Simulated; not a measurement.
# Neighbours in SrCd, shell by shell

SrCd, cubic, space group Pm3̄m (No. 221), a = 4.073 Å. This is the relaxed structure, by PBE.

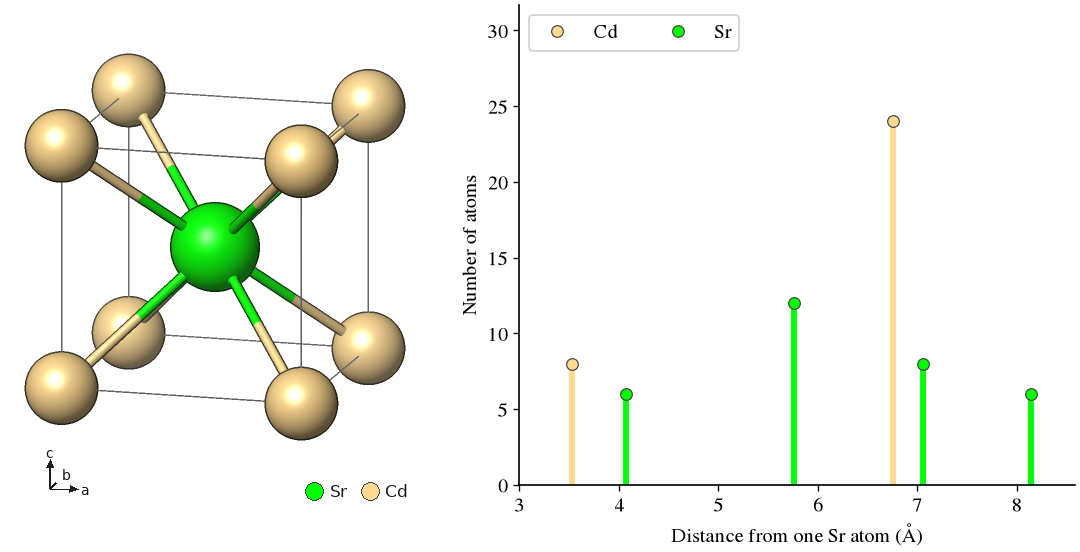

Counting outward from one Sr, the atoms come in shells: 8 Cd at 3.53 Å, 6 Sr at 4.07 Å, 12 Sr at 5.76 Å and 24 Cd at 6.75 Å. A pair distribution function has its peaks at these distances, each broadened by the atoms' motion. The nearest other Sr atoms lie 4.07 Å away, 1.15 times as far as the first shell.

| distance (Å) | element | atoms |
| --- | --- | --- |
| 3.527 | Cd | 8 |
| 4.073 | Sr | 6 |
| 5.760 | Sr | 12 |
| 6.755 | Cd | 24 |
| 7.055 | Sr | 8 |
| 8.146 | Sr | 6 |

Whether SrCd takes this structure at room conditions isn't tested here.

Run time: 8.5 s on 1 thread of Intel Xeon Platinum 8488C (Sapphire Rapids), shared host (cell relaxation, PBE, SrCd, 2 atoms, k-mesh 10×10×10, cutoff 420 eV).
